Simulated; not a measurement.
## InSe: single-point calculation

InSe (P1, 4 atoms in the cell), computed with DFT PBE+D3(BJ), scalar-relativistic, plane waves, PAW, no spin polarisation.

The structure derives from an entry of the Crystallography Open Database. It belongs to a series of runs on one base structure; here: all atoms moved at random (sigma 0.03 A a component), cell strained at random (sigma 0.01). Figures and captions count atoms from 1; the log counts them from 0 in places.

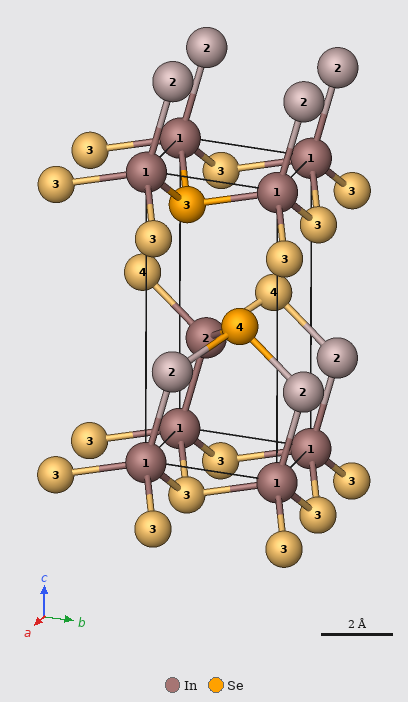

**Figure 1.** The structure as given in the input (ball-and-stick view of the cell of the calculation, set on other vectors, seen slightly off an axis; neighbours outside the cell are drawn fainter; atoms are numbered from 1 in the order of the input).

**Key numbers**

```tsv
quantity	value
outcome	converged
space group (tolerance 0.01 Å)	P1 (1)
electrons treated	58
free energy	−22136.6991 eV
Fermi energy	7.897 eV
gap on the k-point mesh	0.27 eV
pressure	2.98 GPa
largest force (length of the vector)	1.720 eV/Å
hardware	1 thread of Arm Neoverse V2, 24 GiB of memory available, shared host
wall time	18 s
peak memory	0.45 GiB
```

**Remarks**

Warnings of the run: the cutoff is below the recommended one.

**The input**
```yaml
crystal:
  lattice:
    - [2.0669198473, 1.1065235541, 8.3001868704]
    - [-1.9219404769, 1.1434620835, 8.260193505]
    - [0.10447939, -2.3250862462, 8.2906172814]
  atoms:
    - { symbol: In, position: [0.0058715155, -0.0048392865, -0.0074989931] }
    - { symbol: In, position: [0.1170994801, 0.1055568191, 0.1135231696] }
    - { symbol: Se, position: [0.5969871626, 0.6386025673, 0.6174040025] }
    - { symbol: Se, position: [0.8377418418, 0.8183799001, 0.834271821] }
basis:
  ecutwfc: 300.0
kpoints:
  mp_grid: { grid: [6, 6, 6] }
hamiltonian:
  xc: pbe
  dispersion: d3bj
scf:
  occupations: { method: gaussian, width: 0.03 }
output:
  forces: true
  stress: true
  eigenvalues: true
```

Launch command:
```bash
dft run input.yaml --threads 1 --pin off --max-ram 2560MiB --backend cpu --events-out ev --progress --plain --runs-dir out
```

**Output**
```
Warning: basis.ecutwfc = 300 eV is below the records' recommended 420 eV, and the density's cutoff is lower with it unless basis.ecutrho_ratio is high enough to keep the records' density cutoff: compare with a run at a higher cutoff
basis.fft_grid_basis auto: the FFT boxes are laid along the combinations [[1, 0, -1], [-1, 1, 0], [0, 1, 0]] of the cell's own vectors, 3.953, 3.989 and 8.558 Å long. The dense box has 24×24×50 points. Along the cell's own vectors, as sized, it would have 50×50×50, 4.34 times as many. basis.fft_grid_basis: typed keeps the cell's own vectors: state it where this run's energies or levels are differenced outside the engine with another run's, or held beside a run that keeps those vectors.
Engine: dft, aarch64-unknown-linux-gnu
Pseudopotentials: kind: paw
Pseudopotential: In, paw, valence charge 13, recommended cutoff 420 eV (normal), In.paw
Pseudopotential: Se, paw, valence charge 16, recommended cutoff 420 eV (normal), Se.paw
Functional definition: PBE
  parameter kappa = 0.804
  parameter beta = 0.06672455060314922
  exchange = pbe_x(kappa = kappa, mu = beta*pi^2/3)
  correlation = pbe_c(beta = beta)
Crystal: 4 atoms, lattice volume = 113.977 Å³
Basis set: ecut = 300 eV, 1367 PW (Γ), FFT grids on a1−a3, −a1+a2, a2, exchange–correlation on 48×48×100 points (8 copies of the dense FFT grid, shifted against one another)
Bands: 35, of which v1, the nominal top of the filled ones, is band 29 counted from 1 (28 counted from 0)
Symmetry: 1 space group operations
Space group: P1 (ITA 1), of the structure as read, at distance tolerance 4.8e-5 Å
k-points: 112 of 216 (time reversal used)
Non-local potential: In, projectors of the file, l = 0: 2, l = 1: 2, l = 2: 2, l = 3: 2
Non-local potential: Se, projectors of the file, l = 0: 2, l = 1: 2, l = 2: 3, l = 3: 1
PAW form: soft (Blöchl's): semilocal exchange-correlation on the pseudo side does not see the compensation charge
PAW one-centre angular grid: In, 590 points (default); XC on 64 Gauss nodes
PAW one-centre angular grid: Se, 590 points (default); XC on 64 Gauss nodes
Initial density: superposition of atomic densities (neutral atoms: chi_scale 0, normalization atom), corrected by the library's trained network
Initial wavefunctions: pseudopotential atomic-orbital guess
Functional: x = pbe(κ = 0.804, μ = 0.2195149727645171), c = pbe(β = 0.06672455060314922)
SCF iter   1: F=—  HF=-22136.704903 eV  |F-HF|=—  |Δ(HF+E_count)|=         —  Δρ=2.84e-3  dr2=1.32e-2  ethr=1.77e-3  ⟨swp⟩=6.3  Hψ=16074  notcnv=0
preconditioner: auto → Resta (q_TF=auto, 2.438 Å⁻¹)  ε∞=3.3  [insulator: Δε(μ)=0.269 eV  Ē_g=14.111 eV  σ=0.030 eV  W_gap=1.00  n_scr=30 (ndim 8)  ℏωp=21.4 eV  f_vac=0.079  D(μ)=0.00/eV (n_scr^D=0)  ε∞_Penn≈3.3]
SCF iter   2: F=—  HF=-22136.698858 eV  |F-HF|=—  |Δ(HF+E_count)|=   6.05e-3  Δρ=1.31e-3  dr2=7.68e-4  ethr=2.28e-5  ⟨swp⟩=2.0  Hψ=8604  notcnv=0  defer=124
SCF iter   3: F=—  HF=-22136.698999 eV  |F-HF|=—  |Δ(HF+E_count)|=   1.40e-4  Δρ=5.27e-4  dr2=1.55e-4  ethr=1.32e-6  ⟨swp⟩=2.0  Hψ=5920  notcnv=0  defer=12
automatic band count: iteration 3 solves 34 bands in place of 35: the levels show a gap, and the empty bands left out lie too high to hold charge; the band table lists the bands solved (type scf.n_extra_bands for more)
SCF iter   4: F=—  HF=-22136.699114 eV  |F-HF|=—  |Δ(HF+E_count)|=   1.15e-4  Δρ=1.47e-4  dr2=1.80e-5  ethr=2.68e-7  ⟨swp⟩=2.0  Hψ=4576  notcnv=0  defer=12
SCF iter   5: F=—  HF=-22136.699083 eV  |F-HF|=—  |Δ(HF+E_count)|=   3.05e-5  Δρ=2.57e-5  dr2=1.28e-6  ethr=3.10e-8  ⟨swp⟩=2.0  Hψ=4694  notcnv=0  defer=12
SCF iter   6: F=—  HF=-22136.699085 eV  |F-HF|=—  |Δ(HF+E_count)|=   1.29e-6  Δρ=1.06e-5  dr2=1.84e-7  ethr=2.21e-9  ⟨swp⟩=2.0  Hψ=7044  notcnv=0  defer=12
SCF iter   7: F=-22136.699085 eV  HF=-22136.699085 eV  |F-HF|=1.06e-8  |Δ(HF+E_count)|=   1.36e-7  Δρ=2.40e-6  dr2=9.15e-9  ethr=1.72e-10  ⟨swp⟩=5.2  Hψ=15200  notcnv=0
SCF 1 converged in 7 iterations: F = -22136.699085 eV  dr2 = 9.15e-9
  greatest PAW one-centre occupation: 1.000 electrons in one spin orbital (limit 2), on the Se atom at site 2 (counted from 0), in its partial waves of l = 2
```

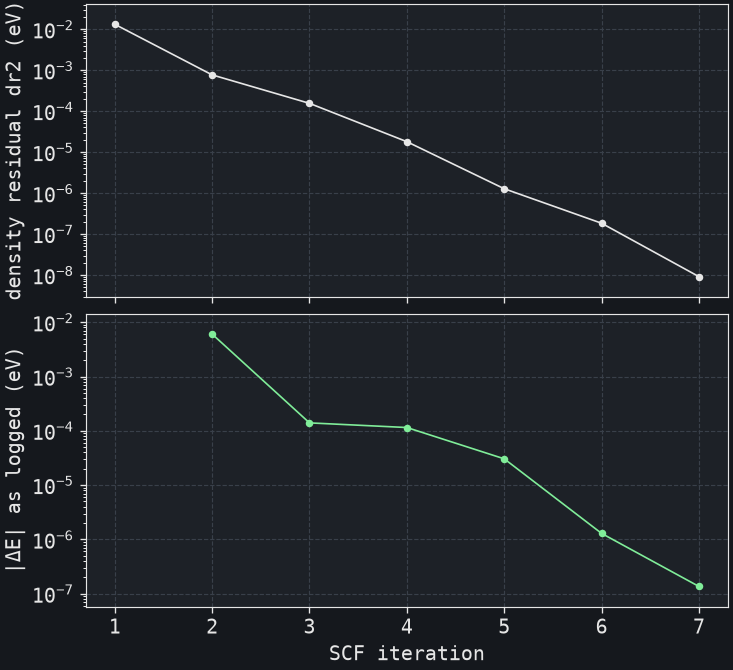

**Figure 2.** Convergence of the self-consistent field: density residual dr2 and size of the energy change against the SCF iteration. The residual falls at every step.

```
SCF converged after 7 iterations
Free energy (F): -22136.699085 eV
Harris-Foulkes:  -22136.699085 eV  (|F-HF|=1.06e-8)
Internal energy: -22136.699085 eV  (E = F + TS)
E sigma→0 (E₀):  -22136.699085 eV
Fermi energy:    7.896970 eV
--- Per-component energies (eV) ---
  E_band       = -899.340394
  E_kinetic    = 727.861534
  E_local      = -7858.766342  (includes V_loc(G=0)·N_el)
  E_nonlocal   = -456.511468
  E_hartree    = 3629.870685
  E_xc         = -640.383504
  E_vxc        = -396.594416  (∫ρ·V_xc dr)
  E_paw        = -12134.891608  (= ΣΔE_a)
  E_vpaw       = -175.076914  (= ΣTr[D̂ρ^β])
  E_aug_tail   = 0.001933  (compensation charges beyond the density's cutoff)
  E_ewald      = -5402.647007
  E_disp       = -1.233308  (pairwise vdW)
  E_smearing   = -0.000000  (= −TS)
  E_closure    = -0.000000  (closes the sum)
  Σ components = -22136.699085   (vs F -22136.699085, Δ=0.00e0)
--- Forces (eV/Å), atoms counted from 1 ---
  atom   1  In    -1.05802451    -0.25411333     1.33191205
  atom   2  In     0.08988091    -0.08520515    -0.44349761
  atom   3  Se     1.15233817     0.23434570    -1.14996334
  atom   4  Se    -0.18419630     0.10497273     0.26156232
  max |Σ_I F_I| component: 1.34e-5 eV/Å
--- Stress (GPa, compression-positive) ---
        4.023234       1.789955      -2.427859
        1.789955       3.379202      -0.106163
       -2.427859      -0.106163       1.529470
  P = ⅓ Tr σ = 2.9773 GPa (29.773 kbar)
--- Band table (eV; the first three rows and the last of 112) ---
  k-point 0: bands = ["-40.1369", "-40.1338", "-40.0971", "-40.0823", "-40.0726", "-39.8924", "-39.8918", "-39.8685", "-39.8619", "-39.8550", "-7.3179", "-7.1861", "-7.1370", "-7.0280", "-7.0214", "-6.9049", "-6.8896", "-6.7964", "-6.7511", "-6.7447", "-6.1121", "-5.5815", "1.3324", "4.2462", "5.9415", "6.1273", "6.1979", "6.3717", "6.5356", "9.2902", "9.7581", "11.7722", "12.2693", "12.8317"]
  k-point 1: bands = ["-40.1366", "-40.1336", "-40.0965", "-40.0819", "-40.0722", "-39.8922", "-39.8915", "-39.8682", "-39.8613", "-39.8546", "-7.4004", "-7.1825", "-7.1354", "-7.0577", "-7.0198", "-6.9877", "-6.8798", "-6.7851", "-6.7500", "-6.7042", "-5.8091", "-5.3252", "1.5248", "3.6513", "4.7549", "5.6861", "5.8195", "6.1370", "6.6417", "9.7680", "10.3905", "11.3554", "12.0263", "12.4797"]
  k-point 2: bands = ["-40.1356", "-40.1332", "-40.0965", "-40.0819", "-40.0718", "-39.8914", "-39.8910", "-39.8681", "-39.8613", "-39.8541", "-7.5373", "-7.1883", "-7.1600", "-7.1129", "-7.0315", "-7.0001", "-6.8441", "-6.7992", "-6.7462", "-6.6432", "-5.1743", "-4.7922", "1.4989", "2.4511", "3.6851", "5.2022", "5.5024", "5.6384", "6.5059", "9.1791", "9.6937", "11.2105", "12.0152", "12.6821"]
  k-point 111: bands = ["-40.1368", "-40.1338", "-40.0960", "-40.0813", "-40.0725", "-39.8923", "-39.8917", "-39.8675", "-39.8610", "-39.8548", "-7.3168", "-7.1868", "-7.1369", "-7.0258", "-7.0193", "-6.9037", "-6.8886", "-6.8078", "-6.7495", "-6.7433", "-5.9998", "-5.7003", "1.7493", "3.2386", "5.9196", "6.1530", "6.4179", "6.5639", "7.7612", "8.0327", "9.7267", "11.7484", "12.1393", "13.0410"]
```

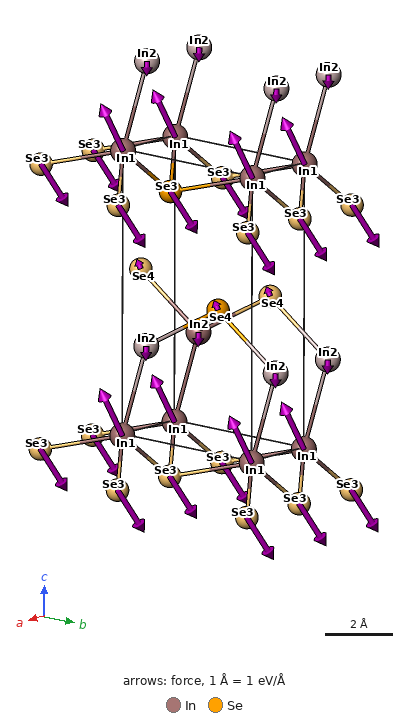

**Figure 3.** Forces on the atoms as pink arrows (ball-and-stick view of the cell of the calculation, set on other vectors, seen slightly off an axis; neighbours outside the cell are drawn fainter; atoms are numbered from 1 in the order of the input). The largest act on In1 (1.72 eV/Å); Se3 (1.64 eV/Å). The geometry is not a stationary point of this energy.

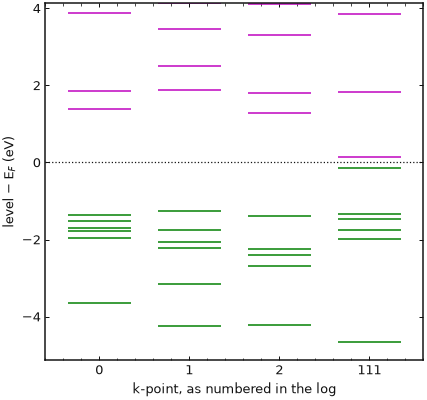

**Figure 4.** Kohn–Sham levels near the Fermi level (dotted) at the few k-points that the log prints; levels within 0.02 eV of each other stand side by side. Among these points the highest filled and lowest empty levels are 0.27 eV apart, which is the gap on the mesh.
